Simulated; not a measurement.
# Heat capacity of Sn₂Pt from its phonons

Sn₂Pt in the cubic space group Fm3̄m; a = 6.454 Å. The phonons behind the curve were computed with PBEsol by density-functional perturbation theory on 4 × 4 × 4 wavevectors (a plane-wave cutoff of 420 eV and 12 × 12 × 12 k-points), at the computed lattice constants.

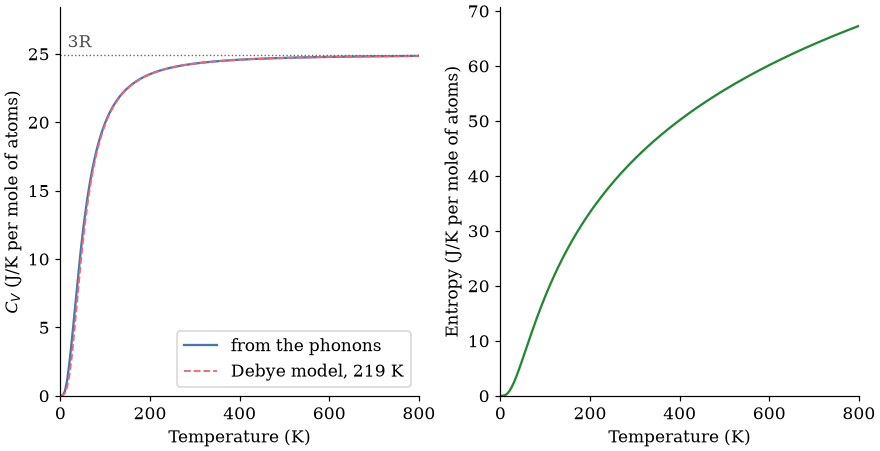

At 300 K the heat capacity is 24.3 J/K per mole of atoms, 97 % of the classical 3R = 24.9. It passes half of the classical value at 52 K. The highest phonon frequency is 180 cm⁻¹, which corresponds to 259 K: far below that temperature the stiffest modes are hardly excited. The dashed line is a Debye model with 219 K, taken from the second moment of the spectrum. It departs most near 30 K, where it is 1.3 J/K lower than the sum over the computed modes. The vibrational entropy at 300 K is 43.1 J/K per mole of atoms. The calculation is harmonic and at constant volume, so a measured heat capacity at constant pressure lies somewhat higher at high temperature.

Cost of the run (DFPT phonons, PBEsol, Sn2Pt, 3 atoms, k-mesh 12×12×12, cutoff 420 eV, q-mesh 4×4×4): 9.9 min of wall time on 4 threads of Intel Xeon Platinum 8488C (Sapphire Rapids), shared host.
